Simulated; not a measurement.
**Molecular dynamics of InPH₆O₃**

- system: InPH₆O₃
- method: RKS PBE-d3bjatm/def2-SVP

The geometry comes from this level: PBE0-D4/def2-TZVP. Figures and captions count atoms from 1; the log counts them from 0 in places.

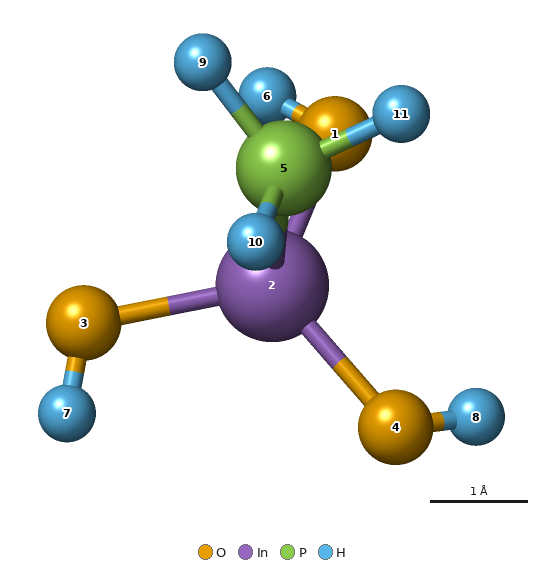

*The starting structure (ball-and-stick view, seen at an oblique angle; atoms are numbered from 1 in the order of the input). Sticks mark near contacts.*

Bond lengths as drawn: H–O 0.96 Å, H–P 1.41 Å, In–O 2.00 Å and In–P 2.77 Å.

**Key numbers**

- outcome: finished
- mean temperature over the second half: 508 K
- trajectory: 20 steps, 10 fs
- ensemble: nve
- temperature in the input: 700 K
- time step: 0.5 fs
- potential energy (last step): −20683.1912 eV
- mean-field energy (last step): −20682.9772 eV
- dispersion energy (last step): −0.2140 eV
- SCF solution under orbital rotations (last step): stable
- largest force (length of the vector) (last step): 2.381 eV/Å
- dipole moment (last step): 4.55 D
- hardware: 4 threads of Arm Neoverse V2, 23 GiB of memory available, shared host
- wall time: 24 s (CPU time 88 s)
- peak memory: 0.17 GiB

**Remarks**

So short a trajectory is not equilibrated.

**Input file**
```yaml
crystal:
  periodic: [false, false, false]
  atoms:
    - {symbol: O, position_ang: [-1.743838, 0.499346, 1.439252]}
    - {symbol: In, position_ang: [-0.110609, -0.486014, 0.852794]}
    - {symbol: O, position_ang: [1.653652, 0.021584, 1.635777]}
    - {symbol: O, position_ang: [-0.317747, -2.300714, 0.048633]}
    - {symbol: P, position_ang: [0.216978, 0.868684, -1.541937]}
    - {symbol: H, position_ang: [-1.561357, 1.082819, 2.179383]}
    - {symbol: H, position_ang: [2.252622, -0.727487, 1.677932]}
    - {symbol: H, position_ang: [-1.217824, -2.625228, 0.126375]}
    - {symbol: H, position_ang: [0.503020, 2.248574, -1.512132]}
    - {symbol: H, position_ang: [1.240121, 0.463872, -2.422584]}
    - {symbol: H, position_ang: [-0.849719, 0.897666, -2.462795]}
basis:
  gaussian: {orbitals: def2-SVP}
hamiltonian: {xc: {name: PBE}, dispersion: d3bjatm}
md: {timestep: 0.5 fs, n_steps: 20, ensemble: nve, temperature: 700, initial_velocities: maxwell_boltzmann, seed: 250}
```

Launch command:
```bash
dft run in.yaml --threads 4 --pin off --events-out ev --progress --plain --max-ram 11315MiB
```

**Output**
```
Functional definition: PBE
  name "PBE"
  cite "Perdew, Burke & Ernzerhof, Phys. Rev. Lett. 77, 3865 (1996) doi:10.1103/PhysRevLett.77.3865"
  parent pbe
  parameter kappa = 0.804
  parameter beta = 0.06672455060314922
  exchange = pbe_x(kappa = kappa, mu = beta*pi^2/3)
  correlation = pbe_c(beta = beta)
1300 factors; their error is unknown
mean field evaluation 1: about -20663.5931 eV, gradient 1.0e2 eV
mean field evaluation 2: about -20404.9779 eV, gradient 2.8e2 eV
mean field evaluation 4: about -20682.0277 eV, gradient 2.1e1 eV
mean field evaluation 8: about -20683.2825 eV, gradient 3.6e-1 eV
mean field evaluation 16: about -20683.2568 eV, gradient 9.3e-5 eV
mean field -20683.25682248 eV, -760.0956686112 hartree, gradient 3.5e-5 eV, S^2 0.000000; 0 other end points of the search recorded, 0 dependent functions left out
the calculation of the forces begins
reference -20683.25687937 eV, -760.0956707016 hartree; 33, 33 occupied and 83, 83 virtual orbitals, 1300 factors
md step     0: t =     0.00 fs  T =   700.0 K  F+E_penalty+E_count = -20683.46770548 eV  E_kin = 0.814338 eV  conserved = -20682.65336748 eV  (27 SCF iters)
these checks for a lower state are left out or cut short: starts, cluster_reference, orbital_swaps, neighbouring_geometries, increment
1300 factors; their error is unknown
mean field -20683.24146196 eV, -760.0951041223 hartree, gradient 2.6e-5 eV, S^2 0.000000; 0 other end points of the search recorded, 0 dependent functions left out
[... from here on the field's lines of each further geometry are left out, up to the last ...]
md step     1: t =     0.50 fs  T =   687.4 K  F+E_penalty+E_count = -20683.45260944 eV  E_kin = 0.799674 eV  conserved = -20682.65293520 eV  (27 SCF iters)
md step     2: t =     1.00 fs  T =   626.2 K  F+E_penalty+E_count = -20683.37955185 eV  E_kin = 0.728425 eV  conserved = -20682.65112642 eV  (27 SCF iters)
md step     3: t =     1.50 fs  T =   538.2 K  F+E_penalty+E_count = -20683.27502351 eV  E_kin = 0.626094 eV  conserved = -20682.64892982 eV  (27 SCF iters)
md step     4: t =     2.00 fs  T =   451.9 K  F+E_penalty+E_count = -20683.17279785 eV  E_kin = 0.525750 eV  conserved = -20682.64704762 eV  (29 SCF iters)
md step     5: t =     2.50 fs  T =   392.5 K  F+E_penalty+E_count = -20683.10249501 eV  E_kin = 0.456605 eV  conserved = -20682.64588959 eV  (28 SCF iters)
md step     6: t =     3.00 fs  T =   375.6 K  F+E_penalty+E_count = -20683.08259832 eV  E_kin = 0.436951 eV  conserved = -20682.64564726 eV  (28 SCF iters)
md step     7: t =     3.50 fs  T =   404.6 K  F+E_penalty+E_count = -20683.11708173 eV  E_kin = 0.470741 eV  conserved = -20682.64634044 eV  (28 SCF iters)
md step     8: t =     4.00 fs  T =   470.3 K  F+E_penalty+E_count = -20683.19494421 eV  E_kin = 0.547088 eV  conserved = -20682.64785614 eV  (29 SCF iters)
md step     9: t =     4.50 fs  T =   552.0 K  F+E_penalty+E_count = -20683.29211445 eV  E_kin = 0.642158 eV  conserved = -20682.64995624 eV  (29 SCF iters)
md step    10: t =     5.00 fs  T =   621.9 K  F+E_penalty+E_count = -20683.37569512 eV  E_kin = 0.723502 eV  conserved = -20682.65219271 eV  (29 SCF iters)
md step    11: t =     5.50 fs  T =   651.6 K  F+E_penalty+E_count = -20683.41177380 eV  E_kin = 0.758033 eV  conserved = -20682.65374036 eV  (29 SCF iters)
md step    12: t =     6.00 fs  T =   623.5 K  F+E_penalty+E_count = -20683.37881294 eV  E_kin = 0.725386 eV  conserved = -20682.65342734 eV  (29 SCF iters)
md step    13: t =     6.50 fs  T =   545.2 K  F+E_penalty+E_count = -20683.28488840 eV  E_kin = 0.634308 eV  conserved = -20682.65058003 eV  (29 SCF iters)
md step    14: t =     7.00 fs  T =   454.5 K  F+E_penalty+E_count = -20683.17532147 eV  E_kin = 0.528731 eV  conserved = -20682.64659012 eV  (30 SCF iters)
md step    15: t =     7.50 fs  T =   399.9 K  F+E_penalty+E_count = -20683.10994463 eV  E_kin = 0.465215 eV  conserved = -20682.64472976 eV  (29 SCF iters)
md step    16: t =     8.00 fs  T =   403.8 K  F+E_penalty+E_count = -20683.11627424 eV  E_kin = 0.469719 eV  conserved = -20682.64655527 eV  (29 SCF iters)
md step    17: t =     8.50 fs  T =   445.3 K  F+E_penalty+E_count = -20683.16789076 eV  E_kin = 0.518008 eV  conserved = -20682.64988283 eV  (29 SCF iters)
md step    18: t =     9.00 fs  T =   483.5 K  F+E_penalty+E_count = -20683.21433117 eV  E_kin = 0.562475 eV  conserved = -20682.65185584 eV  (30 SCF iters)
md step    19: t =     9.50 fs  T =   490.8 K  F+E_penalty+E_count = -20683.22270400 eV  E_kin = 0.570962 eV  conserved = -20682.65174204 eV  (29 SCF iters)
the calculation of the forces begins
reference -20682.97720731 eV, -760.0853929432 hartree; 33, 33 occupied and 83, 83 virtual orbitals, 1300 factors
1300 factors; their error is unknown
mean field evaluation 192: about -20683.0034 eV, gradient 2.8e-1 eV
mean field -20682.97715202 eV, -760.0853909112 hartree, gradient 1.2e-5 eV, S^2 0.000000; 1 other end points of the search recorded, 0 dependent functions left out
the calculation of the forces begins
reference -20682.97720731 eV, -760.0853929432 hartree; 33, 33 occupied and 83, 83 virtual orbitals, 1300 factors
md step    20: t =    10.00 fs  T =   464.8 K  F+E_penalty+E_count = -20683.19111245 eV  E_kin = 0.540738 eV  conserved = -20682.65037448 eV  (30 SCF iters)
```

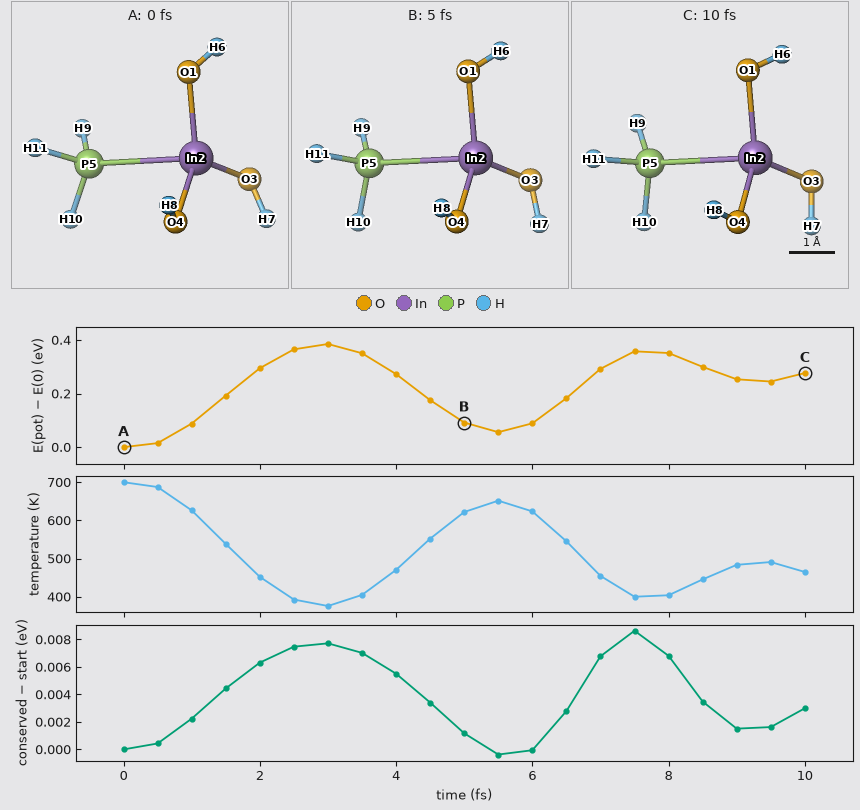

*Frames of the molecular dynamics (ball-and-stick, seen at a tilt) above the curves, on which the letters mark them.*

The trajectory kept here has 21 frames over 10 fs. The temperature starts at 700 K, ranges from 376 to 700 K and averages 508 K over the second half. The potential energy ends 0.277 eV above its first value. The conserved quantity stays within 0.009 eV. After an unweighted best fit of the last frame on the first, the root-mean-square displacement is 0.21 Å, and H10 has moved furthest (0.34 Å).

```
Total energy: -20683.19116774 eV, -760.0932558440 hartree
Atom 0 at    -1.773850     0.524112     1.440851 Å, force     0.039165     0.047132     0.084681 eV/Å
Atom 1 at    -0.115338    -0.476222     0.839671 Å, force    -0.114598     0.564424     0.438963 eV/Å
Atom 2 at     1.689271    -0.035939     1.667877 Å, force     0.403737    -0.409155    -0.282672 eV/Å
Atom 3 at    -0.272716    -2.299673     0.095757 Å, force    -1.328024    -1.645984    -1.094567 eV/Å
Atom 4 at     0.199417     0.859906    -1.516484 Å, force    -0.448331     1.096715    -0.612253 eV/Å
Atom 5 at    -1.402887     0.964130     2.227776 Å, force    -0.300076     0.284682     0.265846 eV/Å
Atom 6 at     2.275213    -0.749535     1.310846 Å, force    -0.200508     0.405951     0.331510 eV/Å
Atom 7 at    -1.193555    -2.572892    -0.223828 Å, force     1.400593     0.621290     0.635105 eV/Å
Atom 8 at     0.419443     2.371759    -1.575608 Å, force    -0.291964    -1.628321    -0.213010 eV/Å
Atom 9 at     1.391261     0.386042    -2.163036 Å, force    -0.204299     0.212185    -0.215960 eV/Å
Atom 10 at    -0.848075     0.598416    -2.560176 Å, force     1.044304     0.451081     0.662358 eV/Å
Dipole moment:     0.106737     0.342322    -0.877488 e Å
```

**Trajectory as extended XYZ (Å, eV, eV/Å), 9 of the 21 frames kept, from step=0 to step=20**
```
11
Properties=species:S:1:pos:R:3:forces:R:3 step=0 time_fs=0.0 energy=-20683.46770 temperature=700.0
O    -1.7438    0.4993    1.4393   -0.8393  -0.0973  -0.4493
In   -0.1106   -0.4860    0.8528   -0.0102  -0.0544   0.0925
O     1.6537    0.0216    1.6358    0.1975   0.8968   0.2576
O    -0.3177   -2.3007    0.0486    0.7273  -0.4468  -0.4329
P     0.2170    0.8687   -1.5419   -0.0636  -0.2543   0.4561
H    -1.5614    1.0828    2.1794    0.2298   0.4484   0.6088
H     2.2526   -0.7275    1.6779    0.4270  -0.6617   0.0054
H    -1.2178   -2.6252    0.1264   -0.7586  -0.1944   0.1096
H     0.5030    2.2486   -1.5121    0.0903   0.4323  -0.0312
H     1.2401    0.4639   -2.4226    0.3126  -0.0999  -0.3035
H    -0.8497    0.8977   -2.4628   -0.3127   0.0314  -0.3130
11
Properties=species:S:1:pos:R:3:forces:R:3 step=2 time_fs=1.0 energy=-20683.37955 temperature=626.2
O    -1.7458    0.5004    1.4381   -0.6847   0.3125   0.0748
In   -0.1111   -0.4851    0.8514   -0.0432   0.0422   0.1232
O     1.6545    0.0168    1.6384    1.0775  -0.1836   0.2988
O    -0.3102   -2.2963    0.0547   -1.6437  -1.5370  -0.4136
P     0.2146    0.8695   -1.5403    0.2744  -1.2026   0.8810
H    -1.5378    1.0767    2.1936    0.0646   0.0732   0.1204
H     2.2759   -0.7523    1.6404   -0.4537   0.4210  -0.0260
H    -1.2652   -2.6477    0.0896    1.6535   0.7617   0.0253
H     0.4882    2.2138   -1.5120    0.2457   1.3375  -0.0453
H     1.2599    0.4518   -2.3910    0.2576  -0.0775  -0.2929
H    -0.8307    0.8619   -2.4466   -0.7480   0.0528  -0.7456
11
Properties=species:S:1:pos:R:3:forces:R:3 step=5 time_fs=2.5 energy=-20683.10249 temperature=392.5
O    -1.7495    0.5023    1.4366   -0.3868   0.8567   0.8438
In   -0.1117   -0.4838    0.8493   -0.0683   0.1844   0.1689
O     1.6570    0.0092    1.6427    1.8297  -1.1432   0.1822
O    -0.3010   -2.2916    0.0632   -3.0577  -2.3227  -0.6686
P     0.2112    0.8700   -1.5373    0.6628  -2.1210   1.1316
H    -1.5020    1.0678    2.2154   -0.2301  -0.4360  -0.6024
H     2.3010   -0.7800    1.5838   -1.2321   1.3691   0.0910
H    -1.3038   -2.6665    0.0353    3.1091   1.3808   0.2085
H     0.4706    2.1875   -1.5128    0.3594   2.1598  -0.0942
H     1.2938    0.4325   -2.3487    0.0425   0.0175  -0.1817
H    -0.8162    0.8091   -2.4365   -1.0285   0.0547  -1.0792
11
Properties=species:S:1:pos:R:3:forces:R:3 step=8 time_fs=4.0 energy=-20683.19494 temperature=470.3
O    -1.7538    0.5053    1.4361   -0.1838   0.9320   1.0448
In   -0.1124   -0.4824    0.8473   -0.0603   0.2930   0.2086
O     1.6620    0.0003    1.6472    1.6150  -1.0431   0.0458
O    -0.2957   -2.2900    0.0709   -2.5980  -2.2438  -0.8499
P     0.2083    0.8690   -1.5335    0.7033  -1.7889   0.8182
H    -1.4709    1.0502    2.2252   -0.3928  -0.5024  -0.7658
H     2.3011   -0.7800    1.5292   -1.0855   1.2273   0.1994
H    -1.2784   -2.6569   -0.0146    2.6602   1.2260   0.3654
H     0.4604    2.2055   -1.5156    0.2193   1.6538  -0.1790
H     1.3285    0.4136   -2.3102   -0.2272   0.1471  -0.0527
H    -0.8228    0.7576   -2.4487   -0.6502   0.0991  -0.8349
11
Properties=species:S:1:pos:R:3:forces:R:3 step=10 time_fs=5.0 energy=-20683.37569 temperature=621.9
O    -1.7567    0.5081    1.4366   -0.1594   0.7021   0.7910
In   -0.1129   -0.4814    0.8460   -0.0438   0.3376   0.2311
O     1.6665   -0.0065    1.6503    0.9470  -0.4036   0.0618
O    -0.2941   -2.2906    0.0753   -1.0974  -1.6557  -0.7555
P     0.2066    0.8677   -1.5306    0.5559  -1.0778   0.4229
H    -1.4546    1.0325    2.2228   -0.3698  -0.2797  -0.4905
H     2.2879   -0.7651    1.4950   -0.4815   0.5451   0.1493
H    -1.2291   -2.6356   -0.0437    1.1523   0.6437   0.2796
H     0.4564    2.2380   -1.5195    0.0452   0.7919  -0.2327
H     1.3493    0.4026   -2.2853   -0.3759   0.2248   0.0015
H    -0.8355    0.7243   -2.4672   -0.1725   0.1716  -0.4584
11
Properties=species:S:1:pos:R:3:forces:R:3 step=12 time_fs=6.0 energy=-20683.37881 temperature=623.5
O    -1.7598    0.5112    1.4376   -0.2278   0.3236   0.2999
In   -0.1134   -0.4805    0.8447   -0.0295   0.3647   0.2536
O     1.6716   -0.0135    1.6534   -0.0059   0.5578   0.2252
O    -0.2932   -2.2922    0.0794    1.6298  -0.5953  -0.3130
P     0.2051    0.8660   -1.5277    0.3382  -0.3245   0.0197
H    -1.4419    1.0123    2.2159   -0.2426   0.0841   0.0196
H     2.2703   -0.7452    1.4622    0.4021  -0.4637  -0.0556
H    -1.1696   -2.6084   -0.0703   -1.5871  -0.3812  -0.1435
H     0.4529    2.2782   -1.5256   -0.1159  -0.1067  -0.2666
H     1.3665    0.3937   -2.2605   -0.4707   0.2806   0.0184
H    -0.8499    0.6928   -2.4900    0.3095   0.2608  -0.0578
11
Properties=species:S:1:pos:R:3:forces:R:3 step=15 time_fs=7.5 energy=-20683.10995 temperature=399.9
O    -1.7647    0.5162    1.4392   -0.3688  -0.1944  -0.4258
In   -0.1141   -0.4789    0.8427   -0.0367   0.4120   0.3038
O     1.6791   -0.0233    1.6584   -0.9886   1.4939   0.5206
O    -0.2894   -2.2950    0.0852    4.6457   0.4671   0.5512
P     0.2030    0.8634   -1.5232   -0.0099   0.5272  -0.4307
H    -1.4265    0.9845    2.2075   -0.0114   0.5757   0.7686
H     2.2534   -0.7262    1.4110    1.2938  -1.4594  -0.4101
H    -1.1173   -2.5774   -0.1151   -4.6094  -1.4081  -0.9893
H     0.4451    2.3344   -1.5396   -0.2654  -1.1035  -0.2744
H     1.3839    0.3855   -2.2230   -0.4879   0.3089  -0.0247
H    -0.8649    0.6504   -2.5244    0.8387   0.3805   0.4109
11
Properties=species:S:1:pos:R:3:forces:R:3 step=18 time_fs=9.0 energy=-20683.21433 temperature=483.5
O    -1.7701    0.5211    1.4404   -0.2343  -0.2006  -0.3811
In   -0.1148   -0.4773    0.8409   -0.0819   0.5029   0.3816
O     1.6854   -0.0312    1.6640   -0.3613   0.5800   0.2012
O    -0.2802   -2.2975    0.0916    1.1666  -0.8224  -0.2469
P     0.2009    0.8611   -1.5190   -0.3064   0.9814  -0.6228
H    -1.4119    0.9682    2.2143   -0.0717   0.5555   0.7353
H     2.2614   -0.7352    1.3521    0.6030  -0.5745  -0.1313
H    -1.1514   -2.5722   -0.1780   -1.1109  -0.1644  -0.2037
H     0.4319    2.3678   -1.5594   -0.3074  -1.5738  -0.2452
H     1.3910    0.3839   -2.1862   -0.3567   0.2692  -0.1299
H    -0.8622    0.6160   -2.5503    1.0609   0.4467   0.6426
11
Properties=species:S:1:pos:R:3:forces:R:3 step=20 time_fs=10.0 energy=-20683.19111 temperature=464.8
O    -1.7738    0.5241    1.4409    0.0392   0.0471   0.0847
In   -0.1153   -0.4762    0.8397   -0.1146   0.5644   0.4390
O     1.6893   -0.0359    1.6679    0.4037  -0.4092  -0.2827
O    -0.2727   -2.2997    0.0958   -1.3280  -1.6460  -1.0946
P     0.1994    0.8599   -1.5165   -0.4483   1.0967  -0.6123
H    -1.4029    0.9641    2.2278   -0.3001   0.2847   0.2658
H     2.2752   -0.7495    1.3108   -0.2005   0.4060   0.3315
H    -1.1936   -2.5729   -0.2238    1.4006   0.6213   0.6351
H     0.4194    2.3718   -1.5756   -0.2920  -1.6283  -0.2130
H     1.3913    0.3860   -2.1630   -0.2043   0.2122  -0.2160
H    -0.8481    0.5984   -2.5602    1.0443   0.4511   0.6624
```
